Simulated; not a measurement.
# ZrO₂: crystal structure

ZrO₂, tetragonal, space group P4₂/mnm (No. 136); a = 4.851 Å and c = 3.241 Å. The picture shows the structure after relaxing cell and atoms with PBEsol.

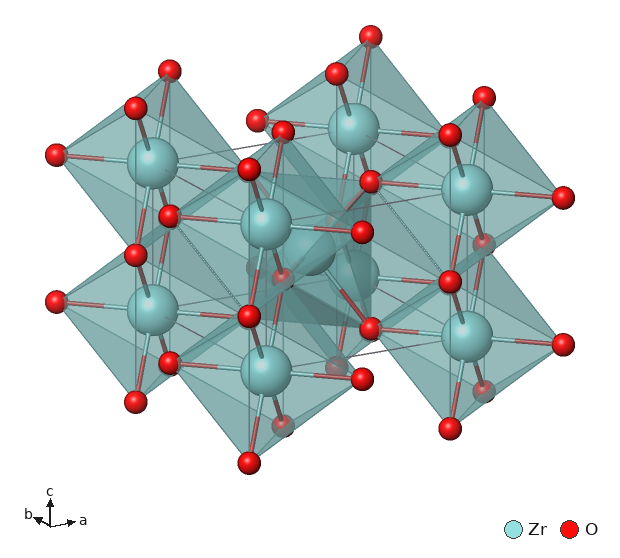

The Zr atoms sit inside the shaded polyhedra. The frame is the conventional cell. Atoms beyond the cell are drawn where they complete the neighbours of those inside.

Each Zr has six O neighbours, 2.10 Å away, at the corners of a distorted octahedron. The ZrO₆ octahedra share edges and corners with one another. Each O is bound to three Zr. The bonds link all atoms into one three-dimensional net.

The conventional cell holds 2 formula units in 76.3 Å³, which makes a density of 5.37 g/cm³. This is not the usual form of ZrO₂, which has the space group P2₁/c.

The run (cell relaxation, PBEsol, ZrO2, 6 atoms, k-mesh 4×4×6, cutoff 600 eV) took 8.2 s on 4 threads of Arm Neoverse V1, shared host.
